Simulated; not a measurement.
# CuO: magnetic states, part 2 of 2

Aim: for CuO, compare magnetic states.

DFT r2SCAN+U, scalar-relativistic, plane waves, PAW.

**3. Single point: moments −−−−++++**

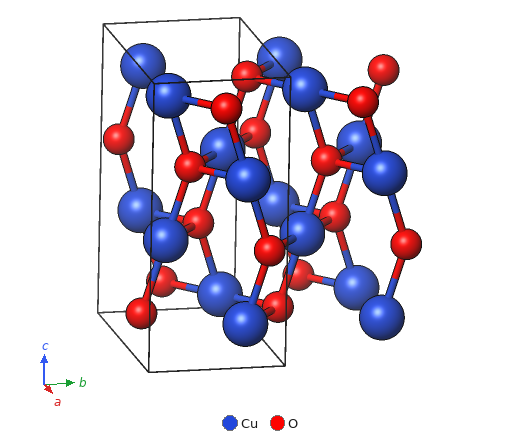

The structure of this step (copper blue, oxygen red).

input.yaml

```yaml
crystal:
  lattice:
    - [3.833939426, 0.0, 5.0580666287]
    - [0.0, 3.423, 0.0]
    - [-5.534060574, 0.0, 5.0580666287]
  atoms:
    - { symbol: Cu, position: [0.125, 0.25, 0.875], spin: -1.0 }
    - { symbol: Cu, position: [0.625, 0.25, 0.375], spin: -1.0 }
    - { symbol: Cu, position: [0.375, 0.75, 0.625], spin: -1.0 }
    - { symbol: Cu, position: [0.875, 0.75, 0.125], spin: -1.0 }
    - { symbol: Cu, position: [0.375, 0.75, 0.125], spin: 1.0 }
    - { symbol: Cu, position: [0.875, 0.75, 0.625], spin: 1.0 }
    - { symbol: Cu, position: [0.125, 0.25, 0.375], spin: 1.0 }
    - { symbol: Cu, position: [0.625, 0.25, 0.875], spin: 1.0 }
    - { symbol: O, position: [0.125, 0.4184, 0.125] }
    - { symbol: O, position: [0.625, 0.4184, 0.625] }
    - { symbol: O, position: [0.375, 0.9184, 0.875] }
    - { symbol: O, position: [0.875, 0.9184, 0.375] }
    - { symbol: O, position: [0.375, 0.5816, 0.375] }
    - { symbol: O, position: [0.875, 0.5816, 0.875] }
    - { symbol: O, position: [0.125, 0.0816, 0.625] }
    - { symbol: O, position: [0.625, 0.0816, 0.125] }
magnetization:
  spin_polarized: true
scf:
  occupations: { method: gaussian, width: 0.02 }
output:
  forces: true
  stress: true
  populations: true
hamiltonian:
  hubbard: { sites: [{ species: Cu, l: d, u_eff: 4.0 }] }
  xc: r2scan
kpoints:
  mp_grid: { grid: [3, 6, 3] }
```

On the command line:

```sh
$ dft run input.yaml --threads 4 --pin off --max-ram 12288MiB --backend cpu --events-out ev --progress --plain --runs-dir out
```

The program printed, shortened:

```text
Warning: RAYON_NUM_THREADS=4 ignored (pool sized by the plan → 4); use --threads N
Cu: projections on atomic orbitals take those of the free atom [Ne] 3s2 3p6 3d10 4s1, of charge +0.00 (hamiltonian.pseudopotentials.projection_atoms); the dataset's partial waves leave at most 2.0e-6 of an orbital's norm unspanned inside its sphere
O: projections on atomic orbitals take those of the free atom [He] 2s2 2p4, of charge +0.00 (hamiltonian.pseudopotentials.projection_atoms); the dataset's partial waves leave at most 1.9e-8 of an orbital's norm unspanned inside its sphere
[...]
Pseudopotentials: kind: paw
Pseudopotential: Cu, paw, valence charge 19, recommended cutoff 500 eV (meta_gga), Cu.paw
Pseudopotential: O, paw, valence charge 6, recommended cutoff 500 eV (meta_gga), O.paw
Functional definition: r2SCAN
[...]
Crystal: 16 atoms, lattice volume = 162.195 Å³
[...]
  atom   8  Cu     0.00000000     0.00000000    -0.00000000
[...]
--- Stress (GPa, compression-positive) ---
       -0.228510      -0.000000       0.005109
       -0.000000       0.929278      -0.000000
        0.005211      -0.000000       1.258619
  P = ⅓ Tr σ = 0.6531 GPa (6.531 kbar)
--- Band table (eV; the first three rows and the last of 56) ---
[...]
Occupation matrices written to <dir>
--- Löwdin populations: 16 sites ---
  site symbol       q [e]    m [muB]
     0     Cu     17.8577    -0.5884
     1     Cu     17.8577    -0.5884
     2     Cu     17.8577    -0.5884
     3     Cu     17.8577    -0.5884
     4     Cu     17.8577     0.5884
     5     Cu     17.8577     0.5884
     6     Cu     17.8577     0.5884
     7     Cu     17.8577     0.5884
     8      O      7.0197     0.0000
     9      O      7.0197     0.0000
    10      O      7.0197     0.0000
    11      O      7.0197     0.0000
    12      O      7.0197     0.0000
    13      O      7.0197     0.0000
    14      O      7.0197     0.0000
    15      O      7.0197     0.0000
  spilling = 0.004904 (of n_electrons = 200.000000)
```

It took 88 s on 4 threads of Intel Xeon Platinum 8259CL at 2.50GHz (Skylake/Cascade Lake), shared host; peak memory 2.1 GiB.

Site by site:

```csv
atom,moment in the atom's sphere (μB),Löwdin electrons
Cu1,-0.65,17.86
Cu2,-0.65,17.86
Cu3,-0.65,17.86
Cu4,-0.65,17.86
Cu5,0.65,17.86
Cu6,0.65,17.86
Cu7,0.65,17.86
Cu8,0.65,17.86
O9,0.00,7.02
O10,0.00,7.02
O11,0.00,7.02
O12,0.00,7.02
O13,0.00,7.02
O14,0.00,7.02
O15,0.00,7.02
O16,0.00,7.02
```

The Löwdin counts miss 0.98 of the 200 electrons, which the atomic orbitals do not span, so they are no charges.

**4. Single point**

input.yaml

```yaml
crystal:
  lattice:
    - [3.833939426, 0.0, 5.0580666287]
    - [0.0, 6.846, 0.0]
    - [-5.534060574, 0.0, 5.0580666287]
  atoms:
    - { symbol: Cu, position: [0.125, 0.125, 0.875], spin: -1.0 }
    - { symbol: Cu, position: [0.125, 0.625, 0.875], spin: -1.0 }
    - { symbol: Cu, position: [0.625, 0.125, 0.375], spin: -1.0 }
    - { symbol: Cu, position: [0.625, 0.625, 0.375], spin: -1.0 }
    - { symbol: Cu, position: [0.375, 0.375, 0.625], spin: -1.0 }
    - { symbol: Cu, position: [0.375, 0.875, 0.625], spin: -1.0 }
    - { symbol: Cu, position: [0.875, 0.375, 0.125], spin: -1.0 }
    - { symbol: Cu, position: [0.875, 0.875, 0.125], spin: -1.0 }
    - { symbol: Cu, position: [0.375, 0.375, 0.125], spin: 1.0 }
    - { symbol: Cu, position: [0.375, 0.875, 0.125], spin: -1.0 }
    - { symbol: Cu, position: [0.875, 0.375, 0.625], spin: 1.0 }
    - { symbol: Cu, position: [0.875, 0.875, 0.625], spin: -1.0 }
    - { symbol: Cu, position: [0.125, 0.125, 0.375], spin: 1.0 }
    - { symbol: Cu, position: [0.125, 0.625, 0.375], spin: 1.0 }
    - { symbol: Cu, position: [0.625, 0.125, 0.875], spin: 1.0 }
    - { symbol: Cu, position: [0.625, 0.625, 0.875], spin: 1.0 }
    - { symbol: O, position: [0.125, 0.2092, 0.125] }
    - { symbol: O, position: [0.125, 0.7092, 0.125] }
    - { symbol: O, position: [0.625, 0.2092, 0.625] }
    - { symbol: O, position: [0.625, 0.7092, 0.625] }
    - { symbol: O, position: [0.375, 0.4592, 0.875] }
    - { symbol: O, position: [0.375, 0.9592, 0.875] }
    - { symbol: O, position: [0.875, 0.4592, 0.375] }
    - { symbol: O, position: [0.875, 0.9592, 0.375] }
    - { symbol: O, position: [0.375, 0.2908, 0.375] }
    - { symbol: O, position: [0.375, 0.7908, 0.375] }
    - { symbol: O, position: [0.875, 0.2908, 0.875] }
    - { symbol: O, position: [0.875, 0.7908, 0.875] }
    - { symbol: O, position: [0.125, 0.0408, 0.625] }
    - { symbol: O, position: [0.125, 0.5408, 0.625] }
    - { symbol: O, position: [0.625, 0.0408, 0.125] }
    - { symbol: O, position: [0.625, 0.5408, 0.125] }
magnetization:
  spin_polarized: true
scf:
  occupations: { method: gaussian, width: 0.02 }
output:
  forces: true
  stress: true
  populations: true
hamiltonian:
  hubbard: { sites: [{ species: Cu, l: d, u_eff: 4.0 }] }
  xc: r2scan
kpoints:
  mp_grid: { grid: [3, 3, 3] }
```

On the command line:

```sh
$ dft run input.yaml --threads 4 --pin off --max-ram 12288MiB --backend cpu --events-out ev --progress --plain --runs-dir out
```

The program printed, shortened:

```text
Warning: RAYON_NUM_THREADS=4 ignored (pool sized by the plan → 4); use --threads N
Cu: projections on atomic orbitals take those of the free atom [Ne] 3s2 3p6 3d10 4s1, of charge +0.00 (hamiltonian.pseudopotentials.projection_atoms); the dataset's partial waves leave at most 2.0e-6 of an orbital's norm unspanned inside its sphere
O: projections on atomic orbitals take those of the free atom [He] 2s2 2p4, of charge +0.00 (hamiltonian.pseudopotentials.projection_atoms); the dataset's partial waves leave at most 1.9e-8 of an orbital's norm unspanned inside its sphere
[...]
[... 4 set-up lines as earlier in the session ...]
[...]
Crystal: 32 atoms, lattice volume = 324.391 Å³
[...]
     3     Cu     17.8608    -0.5859
     4     Cu     17.8578    -0.5913
     5     Cu     17.8452    -0.6188
     6     Cu     17.8578    -0.5913
     7     Cu     17.8452    -0.6188
     8     Cu     17.8600     0.5846
     9     Cu     17.8537    -0.6161
    10     Cu     17.8600     0.5846
    11     Cu     17.8537    -0.6161
    12     Cu     17.8564     0.5912
    13     Cu     17.8564     0.5912
    14     Cu     17.8564     0.5912
    15     Cu     17.8564     0.5912
    16      O      7.0185    -0.0032
    17      O      7.0216    -0.1989
    18      O      7.0185    -0.0032
    19      O      7.0216    -0.1989
    20      O      7.0188    -0.0012
    21      O      7.0237    -0.1771
    22      O      7.0188    -0.0012
    23      O      7.0237    -0.1771
    24      O      7.0188    -0.0012
    25      O      7.0237    -0.1771
    26      O      7.0188    -0.0012
    27      O      7.0237    -0.1771
    28      O      7.0216    -0.1989
    29      O      7.0185    -0.0032
    30      O      7.0216    -0.1989
    31      O      7.0185    -0.0032
  spilling = 0.004918 (of n_electrons = 400.000000)
```

Wall time 3.5 min (4 threads of Intel Xeon Platinum 8259CL at 2.50GHz (Skylake/Cascade Lake), shared host); peak memory 4.4 GiB.

Per atom:

```csv
atom,moment in the atom's sphere (μB),Löwdin electrons
Cu1,-0.65,17.86
Cu2,-0.65,17.86
Cu3,-0.65,17.86
Cu4,-0.65,17.86
Cu5,-0.66,17.86
Cu6,-0.69,17.85
Cu7,-0.66,17.86
Cu8,-0.69,17.85
Cu9,0.65,17.86
Cu10,-0.69,17.85
Cu11,0.65,17.86
Cu12,-0.69,17.85
Cu13,0.65,17.86
Cu14,0.65,17.86
Cu15,0.65,17.86
Cu16,0.65,17.86
O17,0.00,7.02
O18,-0.16,7.02
O19,0.00,7.02
O20,-0.16,7.02
O21,0.00,7.02
O22,-0.14,7.02
O23,0.00,7.02
O24,-0.14,7.02
O25,0.00,7.02
O26,-0.14,7.02
O27,0.00,7.02
O28,-0.14,7.02
O29,-0.16,7.02
O30,0.00,7.02
O31,-0.16,7.02
O32,0.00,7.02
```

The Löwdin counts miss 1.97 of the 400 electrons, which the atomic orbitals do not span, so they are no charges.

**5. Single point: mesh 2×6×2**

input.yaml

```yaml
crystal:
  lattice:
    - [9.368, 0.0, 0.0]
    - [0.0, 3.423, 0.0]
    - [-1.700121148, 0.0, 10.1161332574]
  atoms:
    - { symbol: Cu, position: [0.125, 0.25, 0.0], spin: -1.0 }
    - { symbol: Cu, position: [0.125, 0.25, 0.5], spin: -1.0 }
    - { symbol: Cu, position: [0.625, 0.25, 0.0], spin: 1.0 }
    - { symbol: Cu, position: [0.625, 0.25, 0.5], spin: 1.0 }
    - { symbol: Cu, position: [0.375, 0.75, 0.0], spin: -1.0 }
    - { symbol: Cu, position: [0.375, 0.75, 0.5], spin: -1.0 }
    - { symbol: Cu, position: [0.875, 0.75, 0.0], spin: -1.0 }
    - { symbol: Cu, position: [0.875, 0.75, 0.5], spin: -1.0 }
    - { symbol: Cu, position: [0.125, 0.75, 0.25], spin: 1.0 }
    - { symbol: Cu, position: [0.125, 0.75, 0.75], spin: 1.0 }
    - { symbol: Cu, position: [0.625, 0.75, 0.25], spin: 1.0 }
    - { symbol: Cu, position: [0.625, 0.75, 0.75], spin: 1.0 }
    - { symbol: Cu, position: [0.375, 0.25, 0.25], spin: -1.0 }
    - { symbol: Cu, position: [0.375, 0.25, 0.75], spin: -1.0 }
    - { symbol: Cu, position: [0.875, 0.25, 0.25], spin: -1.0 }
    - { symbol: Cu, position: [0.875, 0.25, 0.75], spin: -1.0 }
    - { symbol: O, position: [0.0, 0.4184, 0.125] }
    - { symbol: O, position: [0.0, 0.4184, 0.625] }
    - { symbol: O, position: [0.5, 0.4184, 0.125] }
    - { symbol: O, position: [0.5, 0.4184, 0.625] }
    - { symbol: O, position: [0.25, 0.9184, 0.125] }
    - { symbol: O, position: [0.25, 0.9184, 0.625] }
    - { symbol: O, position: [0.75, 0.9184, 0.125] }
    - { symbol: O, position: [0.75, 0.9184, 0.625] }
    - { symbol: O, position: [0.0, 0.5816, 0.375] }
    - { symbol: O, position: [0.0, 0.5816, 0.875] }
    - { symbol: O, position: [0.5, 0.5816, 0.375] }
    - { symbol: O, position: [0.5, 0.5816, 0.875] }
    - { symbol: O, position: [0.25, 0.0816, 0.375] }
    - { symbol: O, position: [0.25, 0.0816, 0.875] }
    - { symbol: O, position: [0.75, 0.0816, 0.375] }
    - { symbol: O, position: [0.75, 0.0816, 0.875] }
magnetization:
  spin_polarized: true
scf:
  occupations: { method: gaussian, width: 0.02 }
output:
  forces: true
  stress: true
  populations: true
  write_density: true
  write_potential: true
  elf: true
  volumetric_format: npy
hamiltonian:
  hubbard: { sites: [{ species: Cu, l: d, u_eff: 4.0 }] }
  xc: r2scan
kpoints:
  mp_grid: { grid: [2, 6, 2] }
```

On the command line:

```sh
$ dft run input.yaml --threads 4 --pin off --max-ram 12288MiB --backend cpu --events-out ev --progress --plain --runs-dir out
```

The program printed, shortened:

```text
[...]
this state was not tested for a lower state beside it, because the mixer in use, unlike msr1, does not test its closes by its own steps (another_mixer; see scf.mixing.algorithm and scf.lower_state_search)
SCF converged after 27 iterations
Magnetization: -4.0000 μB (198.0000 up, 202.0000 down)
Absolute magnetization: 13.9441 μB (∫|ρ↑−ρ↓|, with the PAW one-centre terms)
Spin contamination: 5.3470 ħ² per cell (⟨S²⟩ above its minimum at these occupations)
[...]
Free energy (F): -115168.540518 eV
[...]
E sigma→0 (E₀):  -115168.540518 eV
Fermi energy:    11.999922 eV
[...]
--- Forces (eV/Å), atoms counted from 1 ---
  atom   1  Cu     0.00000000     0.00000000    -0.00000000
  atom   2  Cu     0.00000000     0.00000000    -0.00000000
  atom   3  Cu    -0.00000000    -0.00000000    -0.00000000
  atom   4  Cu    -0.00000000    -0.00000000    -0.00000000
[...]
     4     Cu     17.8615    -0.5877
     5     Cu     17.8615    -0.5877
     6     Cu     17.8615    -0.5877
     7     Cu     17.8615    -0.5877
     8     Cu     17.8561     0.5936
     9     Cu     17.8561     0.5936
    10     Cu     17.8601     0.5911
    11     Cu     17.8601     0.5911
    12     Cu     17.8545    -0.6066
    13     Cu     17.8545    -0.6066
    14     Cu     17.8545    -0.6066
    15     Cu     17.8545    -0.6066
    16      O      7.0243    -0.1717
    17      O      7.0243    -0.1717
    18      O      7.0159    -0.0056
    19      O      7.0159    -0.0056
    20      O      7.0196    -0.1935
    21      O      7.0196    -0.1935
    22      O      7.0184    -0.0070
    23      O      7.0184    -0.0070
    24      O      7.0196    -0.1935
    25      O      7.0196    -0.1935
    26      O      7.0184    -0.0070
    27      O      7.0184    -0.0070
    28      O      7.0243    -0.1717
    29      O      7.0243    -0.1717
    30      O      7.0159    -0.0056
    31      O      7.0159    -0.0056
  spilling = 0.004912 (of n_electrons = 400.000000)
```

Wall time 3.7 min (4 threads of Intel Xeon Platinum 8259CL at 2.50GHz (Skylake/Cascade Lake), shared host); peak memory 4.6 GiB.

Site by site:

```csv
atom,moment in the atom's sphere (μB),Löwdin electrons
Cu1,-0.68,17.85
Cu2,-0.68,17.85
Cu3,0.65,17.86
Cu4,0.65,17.86
Cu5,-0.65,17.86
Cu6,-0.65,17.86
Cu7,-0.65,17.86
Cu8,-0.65,17.86
Cu9,0.65,17.86
Cu10,0.65,17.86
Cu11,0.66,17.86
Cu12,0.66,17.86
Cu13,-0.68,17.85
Cu14,-0.68,17.85
Cu15,-0.68,17.85
Cu16,-0.68,17.85
O17,-0.14,7.02
O18,-0.14,7.02
O19,-0.01,7.02
O20,-0.01,7.02
O21,-0.15,7.02
O22,-0.15,7.02
O23,-0.01,7.02
O24,-0.01,7.02
O25,-0.15,7.02
O26,-0.15,7.02
O27,-0.01,7.02
O28,-0.01,7.02
O29,-0.14,7.02
O30,-0.14,7.02
O31,-0.01,7.02
O32,-0.01,7.02
```

The Löwdin counts miss 1.96 of the 400 electrons, which the atomic orbitals do not span, so they are no charges.

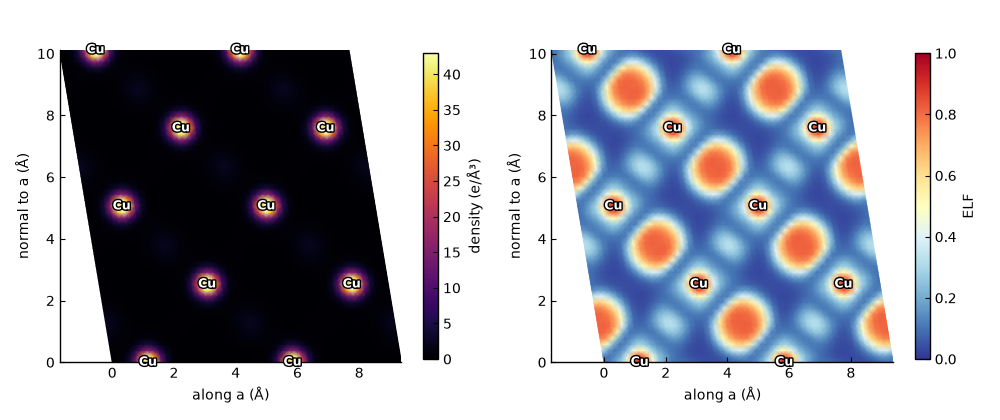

Density (left) and ELF (right) in a lattice plane of the grid's cell (edges 9.37 and 10.26 Å, at 0.250 of the third edge), which holds Cu. Only atoms in the plane are labelled; the density scale stops at 42.95 e/Å³. Both are smooth fields of the valence electrons: close to the nuclei they are not physical.

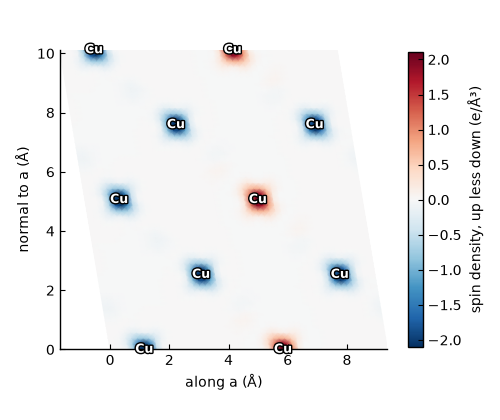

Spin density in a lattice plane of the grid's cell (edges 9.37 and 10.26 Å, at 0.250 of the third edge), which holds Cu.

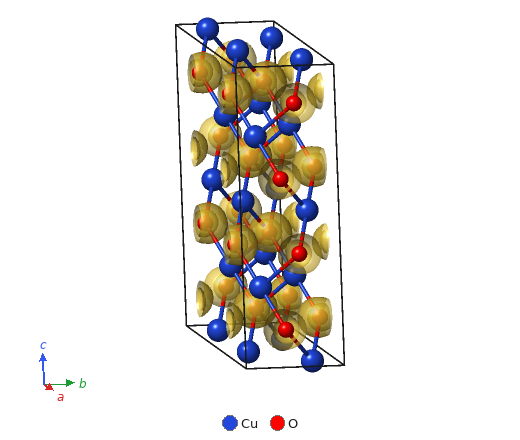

Surface of ELF = 0.78, drawn in one cell.

The highest ELF values outside the cores: 0.84 in the shell around O, 0.6 Å from O.

**6. Single point: moments −++−−+++**

input.yaml

```yaml
crystal:
  lattice:
    - [3.833939426, 0.0, 5.0580666287]
    - [0.0, 3.423, 0.0]
    - [-5.534060574, 0.0, 5.0580666287]
  atoms:
    - { symbol: Cu, position: [0.125, 0.25, 0.875], spin: -1.0 }
    - { symbol: Cu, position: [0.625, 0.25, 0.375], spin: 1.0 }
    - { symbol: Cu, position: [0.375, 0.75, 0.625], spin: 1.0 }
    - { symbol: Cu, position: [0.875, 0.75, 0.125], spin: -1.0 }
    - { symbol: Cu, position: [0.375, 0.75, 0.125], spin: -1.0 }
    - { symbol: Cu, position: [0.875, 0.75, 0.625], spin: 1.0 }
    - { symbol: Cu, position: [0.125, 0.25, 0.375], spin: 1.0 }
    - { symbol: Cu, position: [0.625, 0.25, 0.875], spin: 1.0 }
    - { symbol: O, position: [0.125, 0.4184, 0.125] }
    - { symbol: O, position: [0.625, 0.4184, 0.625] }
    - { symbol: O, position: [0.375, 0.9184, 0.875] }
    - { symbol: O, position: [0.875, 0.9184, 0.375] }
    - { symbol: O, position: [0.375, 0.5816, 0.375] }
    - { symbol: O, position: [0.875, 0.5816, 0.875] }
    - { symbol: O, position: [0.125, 0.0816, 0.625] }
    - { symbol: O, position: [0.625, 0.0816, 0.125] }
magnetization:
  spin_polarized: true
scf:
  occupations: { method: gaussian, width: 0.02 }
output:
  forces: true
  stress: true
  populations: true
hamiltonian:
  hubbard: { sites: [{ species: Cu, l: d, u_eff: 4.0 }] }
  xc: r2scan
kpoints:
  mp_grid: { grid: [3, 6, 3] }
```

On the command line:

```sh
$ dft run input.yaml --threads 4 --pin off --max-ram 12288MiB --backend cpu --events-out ev --progress --plain --runs-dir out
```

The program printed, shortened:

```text
Warning: RAYON_NUM_THREADS=4 ignored (pool sized by the plan → 4); use --threads N
Cu: projections on atomic orbitals take those of the free atom [Ne] 3s2 3p6 3d10 4s1, of charge +0.00 (hamiltonian.pseudopotentials.projection_atoms); the dataset's partial waves leave at most 2.0e-6 of an orbital's norm unspanned inside its sphere
O: projections on atomic orbitals take those of the free atom [He] 2s2 2p4, of charge +0.00 (hamiltonian.pseudopotentials.projection_atoms); the dataset's partial waves leave at most 1.9e-8 of an orbital's norm unspanned inside its sphere
[...]
[... 4 set-up lines as earlier in the session ...]
[...]
Crystal: 16 atoms, lattice volume = 162.195 Å³
[...]
  atom   8  Cu     0.07222495     0.06070701    -0.03797014
[...]
--- Stress (GPa, compression-positive) ---
       -0.106868       0.062366       0.187545
        0.062376       1.245794      -0.014696
        0.187695      -0.014675       0.952003
  P = ⅓ Tr σ = 0.6970 GPa (6.970 kbar)
--- Band table (eV; the first three rows and the last of 56) ---
[...]
Occupation matrices written to <dir>
--- Löwdin populations: 16 sites ---
  site symbol       q [e]    m [muB]
     0     Cu     17.8639    -0.5822
     1     Cu     17.8496     0.6168
     2     Cu     17.8678     0.5847
     3     Cu     17.8641    -0.5864
     4     Cu     17.8650    -0.5883
     5     Cu     17.8673     0.5826
     6     Cu     17.8612     0.5918
     7     Cu     17.8412     0.6232
     8      O      7.0131    -0.1791
     9      O      7.0173     0.3467
    10      O      7.0191     0.0119
    11      O      7.0171     0.1903
    12      O      7.0172     0.1883
    13      O      7.0194     0.0091
    14      O      7.0143     0.1857
    15      O      7.0226    -0.0043
  spilling = 0.004898 (of n_electrons = 200.000000)
```

It took 2.2 min on 4 threads of Intel Xeon Platinum 8259CL at 2.50GHz (Skylake/Cascade Lake), shared host; peak memory 1.9 GiB.

By site:

```csv
atom,moment in the atom's sphere (μB),Löwdin electrons
Cu1,-0.64,17.86
Cu2,0.69,17.85
Cu3,0.66,17.87
Cu4,-0.65,17.86
Cu5,-0.66,17.87
Cu6,0.65,17.87
Cu7,0.66,17.86
Cu8,0.69,17.84
O9,-0.14,7.01
O10,0.27,7.02
O11,0.01,7.02
O12,0.15,7.02
O13,0.15,7.02
O14,0.01,7.02
O15,0.14,7.01
O16,0.00,7.02
```

The Löwdin counts miss 0.98 of the 200 electrons, which the atomic orbitals do not span, so they are no charges.

**7. The runs side by side**

This closing draws on all 2 parts.

```
step  k mesh  volume (Å³/atom)  pressure (GPa)  energy above the lowest (meV/atom)  gap on the mesh (eV)  moment (μB/cell)  largest site moment (μB)     time
   2   2×6×2             10.14             0.5                                 0.0                  1.88              0.00                      0.65  3.4 min
   3   3×6×3             10.14             0.7                                11.1                  1.25              0.00                      0.65     88 s
   4   3×3×3             10.14             0.8                                14.6                  1.01             -4.00                      0.69  3.5 min
   5   2×6×2             10.14             0.8                                13.0                  1.23             -4.00                      0.68  3.7 min
   6   3×6×3             10.14             0.7                                 8.8                  1.14              2.00                      0.69  2.2 min
```

Among the states tried with r2SCAN+U (U: Cu 4 eV), step 2 (as typed) is lowest, 8.8 meV/atom under the next distinct state, step 6; cells and meshes that differ add noise of their own. Other magnetic orders or occupations could lie lower; they were not searched in full.
